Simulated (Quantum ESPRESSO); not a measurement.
# Density of states and valence spectrum of TlF trilayer

TlF trilayer; a = 3.776 Å in the plane. A PBE calculation by Quantum ESPRESSO (a plane-wave cutoff of 544 eV and 8 × 8 × 1 k-points). Each shell's density of states is weighted with its atomic cross section and broadened (Gaussian of 0.45 eV, Lorentzian of 0.1 eV growing by 0.08 eV per eV of depth). Atoms further below the surface count less.

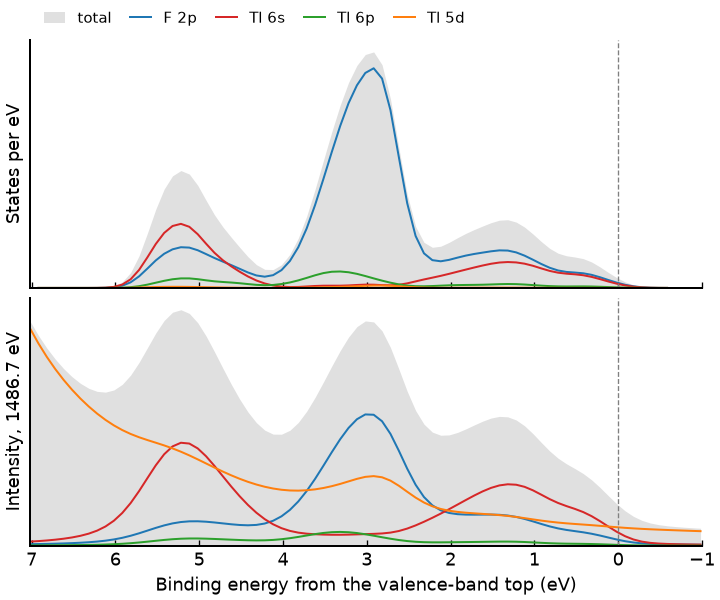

Of the filled states in the plot 69 % are F 2p, but they give 40 % of the intensity that these states yield at 1486.7 eV, since their cross section per electron is small. In the plot the spectrum peaks at 1.4 eV (Tl 6s, 47 %), 3.0 eV (F 2p, 58 %) and 5.2 eV (a mix, Tl 6s first with 44 %). Other strong lines lie outside the plot: Tl 5d at 10.0 eV and F 2s at 21.4 eV. Measured levels of such inner shells lie deeper. Spin–orbit coupling, left out here, splits the Tl 5d line. With the lifetime broadening chosen here, their tails reach into the plot and count in the shares.

Kohn–Sham levels stand in for ionisation energies here, which is an approximation. Spin–orbit coupling is left out. It splits the 6p states of Tl by over 1 eV, so the real states there look different. The Tl 5d level splits in two as well.

Wall times in the study that this comes from, which may hold more runs than are used here (PBE, TlF, 6 atoms, k-mesh 8×8×1, cutoff 544.2 eV), all on 4 MPI ranks of Intel Xeon Platinum 8488C (Sapphire Rapids), shared host:

| program | run | wall time |
| --- | --- | --- |
| Quantum ESPRESSO's pw.x | SCF | 78 s |
| Quantum ESPRESSO's projwfc.x | projections | 2 s |

Each time is that of one step. Some steps read the files of earlier runs, which need not all be listed here.

[This study's Quantum ESPRESSO runs used version 7.5.]
